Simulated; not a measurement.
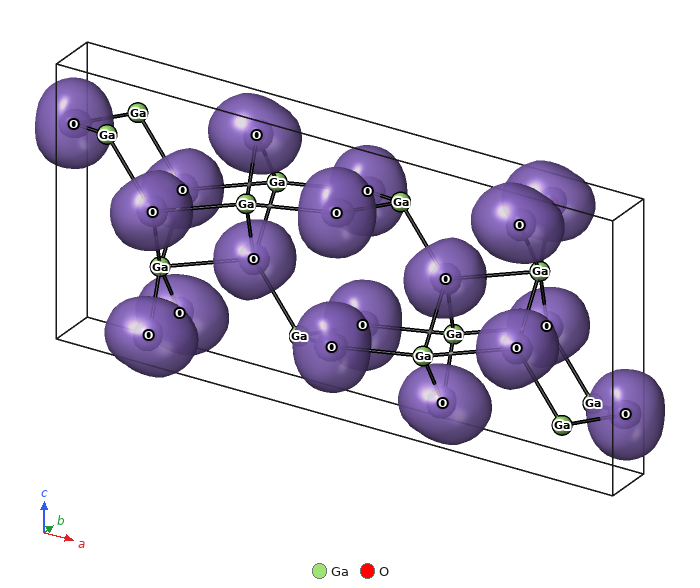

Figure. Ga₂O₃. Isosurface of the electron localisation function at 0.65 (purple), seen slightly off an axis. Core shells and regions of very low density are left out. Sticks mark near contacts.

Space group C2/m; computed pressure about 5 GPa in this cell.

All numbers below come from DFT, PBE, plane-wave PAW, default files, scalar-relativistic, frozen cores.

Q: Describe the localisation domains.

A: The surface consists of twelve regions wrapped around O (the valence shell of each), counted in one cell of 20 atoms. Regions shared between cells count once. Profiles from the grid: Ga–O (1.85 Å): the ELF peaks at about 0.80 in the valence shell of O, 0.6 Å from its nucleus, and is about 0.40 at the midpoint. Ga–O (1.95 Å): the ELF peaks at about 0.85 in the valence shell of O, 0.6 Å from its nucleus, and is about 0.30 at the midpoint.

Q: Does the calculation give a band gap?

A: It is gapped, with a Kohn–Sham gap of 2.2 eV on the k-point mesh (the band edges may lie off the mesh, which would make the gap smaller).

Run time: the run behind this (10 atoms in its input) needed 40 s of wall time on 4 threads of Intel Xeon 6975P-C (Granite Rapids), with a peak memory of 1.1 GiB. The host was shared, so the time is rough. The program was a development build.
